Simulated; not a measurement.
# How the atoms of LiC vibrate

LiC in the orthorhombic space group Immm. Drawn are three of the zone-centre modes. The arrows give direction and relative size of each atom's displacement. Modes computed with LDA by linear response (a plane-wave cutoff of 1116 eV and 8 × 8 × 8 k-points).

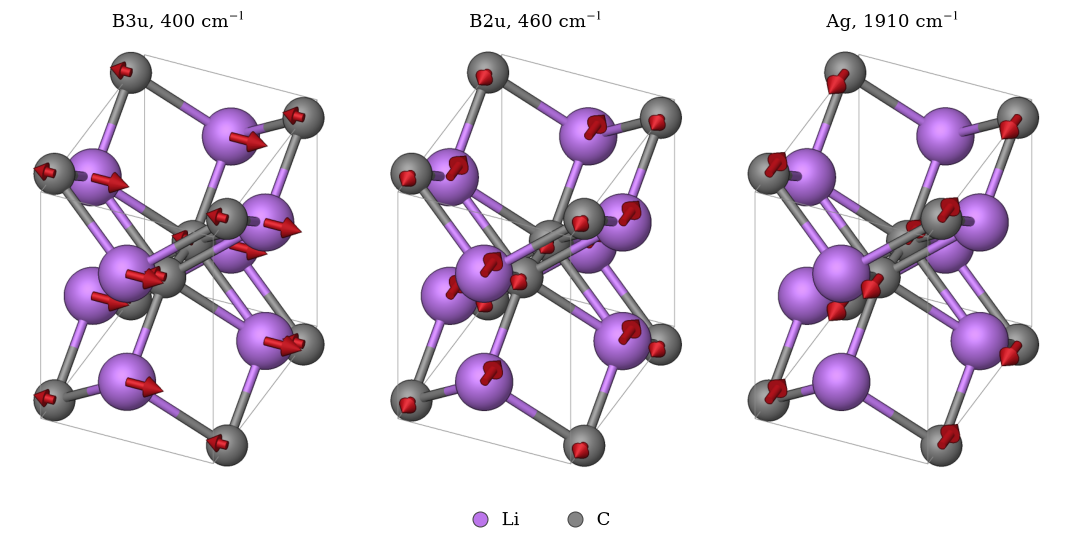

- The B3u mode at 400 cm⁻¹: Li has 63 % of the kinetic energy. It absorbs infrared light.
- The B2u mode at 460 cm⁻¹: Li has 63 % of the kinetic energy. It absorbs infrared light.
- The Ag mode at 1910 cm⁻¹: the Li atoms stay at rest and the C atoms move. It absorbs no infrared light.
- For polar vibrations these are the transverse frequencies; the longitudinal partner, which the crystal's own electric field lifts, lies higher.

The run (DFPT phonons, LDA, LiC, 4 atoms, k-mesh 8×8×8, cutoff 1115.7 eV) took 88 s on 4 threads of Arm Neoverse V2, shared host.
